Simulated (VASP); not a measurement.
# RbCl: electron bands, by element

RbCl in the cubic space group Fm3̄m, a = 6.579 Å. Calculated in VASP with the HSE06 functional and spin–orbit coupling (a plane-wave cutoff of 350 eV and 4 × 4 × 4 k-points). The size of the dots shows how much of each state lies on each element, as shares of the weight projected on atoms.

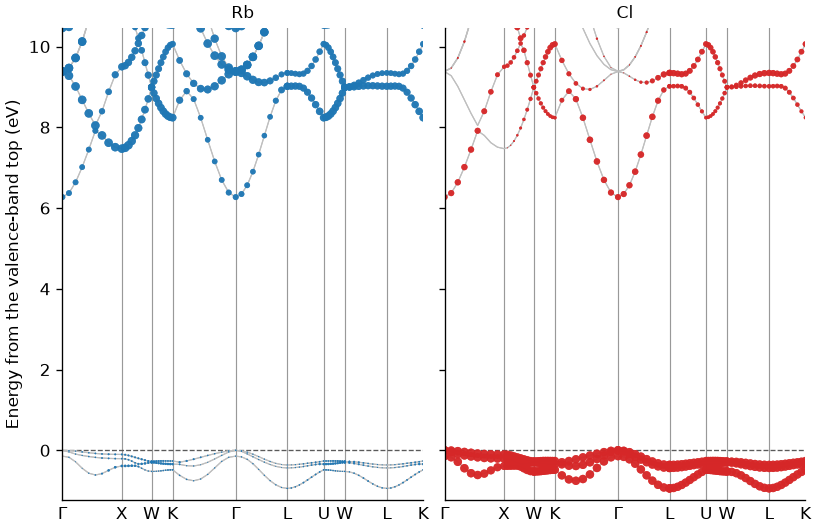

At the valence-band top, at Γ, 98 % of the weight lies on Cl and 2 % on Rb. At the conduction-band bottom, at Γ, 51 % of the weight lies on Cl and 49 % on Rb. Both band edges lie at Γ on this path. The gap is 6.27 eV and direct on this path, to within 0.01 eV.

The run (VASP, SCF and bands, HSE06, spin-orbit, RbCl, 2 atoms, k-mesh 4×4×4, cutoff 350 eV) took 8.3 min on 4 MPI ranks of Intel Xeon 6975P-C (Granite Rapids), shared host.
